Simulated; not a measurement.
# The crystal structure of SrC₂

SrC₂, tetragonal, space group I4/mmm (No. 139), with a = 4.077 Å and c = 6.766 Å. Cell and atoms were relaxed with PBE with D3(BJ) dispersion.

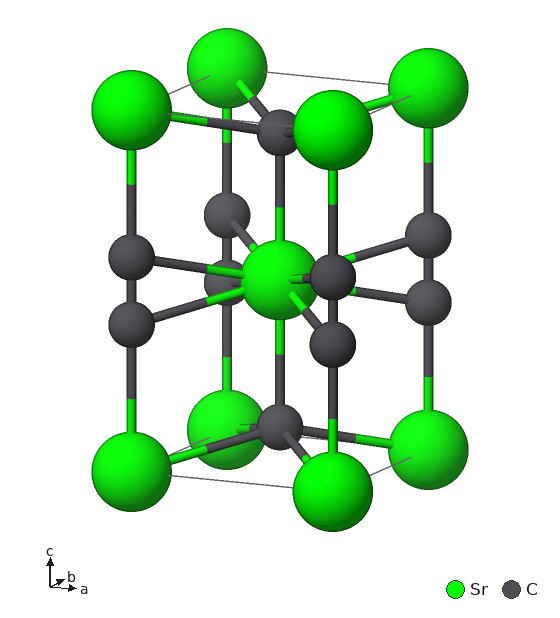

An atom on a face belongs half to this cell, one on an edge a quarter and one at a corner an eighth, since the neighbouring cells share it. That gives:

| element | place | drawn | share of each | atoms |
| --- | --- | --- | --- | --- |
| Sr | at a corner | 8 | 1/8 | 1 |
| Sr | inside | 1 | 1 | 1 |
| C | on an edge | 8 | 1/4 | 2 |
| C | inside | 2 | 1 | 2 |

So the cell holds 2 Sr and 4 C, which is two formula units of SrC₂.

Its volume is 112.44 Å³ and the atoms in it weigh 223.28 u, so the density is 223.28 × 1.6605 / 112.44 = 3.30 g/cm³.

The run (cell relaxation, PBE+D3(BJ), SrC2, 3 atoms, k-mesh 8×8×8, cutoff 420 eV) took 6.4 s on 4 threads of Arm Neoverse V1, shared host.
